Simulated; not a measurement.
# ZnS: gap against strain, [110]

ZnS, cubic, space group F4̄3m (No. 216); a = 5.448 Å. The crystal was stretched or squeezed along [110] and left free in the directions perpendicular to that; bands by Quantum ESPRESSO with PBE. The gap is that between the band edges, searched over the whole zone.

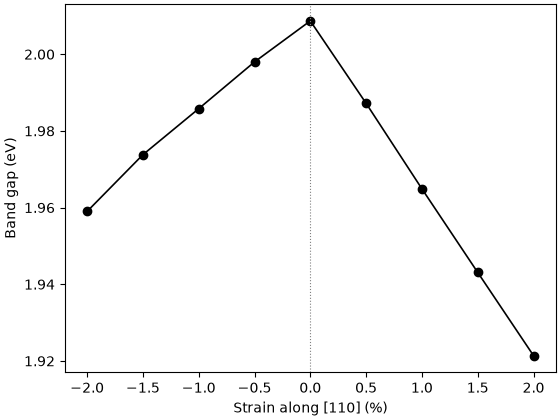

The gap is widest in the unstrained crystal, 2.01 eV, and narrows whichever way it is strained, by about 21 meV per percent of compression and 43 meV per percent of stretching at first. Such a kink is the mark of degenerate band edges: strain makes directions of the cubic crystal unequal, the levels or valleys part, and the one that moves into the gap sets it. Gaps from PBE tend to fall short of measured ones.

Values given without a source come from calculations.

Measured cost of this study's runs, whether or not they are used above (Quantum ESPRESSO's pw.x, PBE, ZnS, 2 atoms, cutoff 84 Ry), all on 4 MPI ranks of Arm Neoverse V1, shared host:

| run | k-mesh | dense mesh | runs | wall time |
| --- | --- | --- | --- | --- |
| SCF | 6×6×6 | – | 1 | 4.7 s |
| cell relaxation | 8×8×8 | – | 1 | 47 s |
| SCF | 8×8×8 | – | 2 | 9.8 to 11 s each |
| states at fixed density | 16×16×16 | 16×16×16 | 1 | 29 s |
| bands at fixed density | – | – | 18 | 11 to 20 s each |
| relaxation of atoms | 8×8×8 | – | 11 | 95 s to 1.8 min each |
| states at fixed density | 8×8×8 | 8×8×8 | 8 | 19 s each |

Each time is that of one step. Some steps read the files of earlier runs, which need not all be listed here.

[This study's Quantum ESPRESSO runs used version 7.5.]
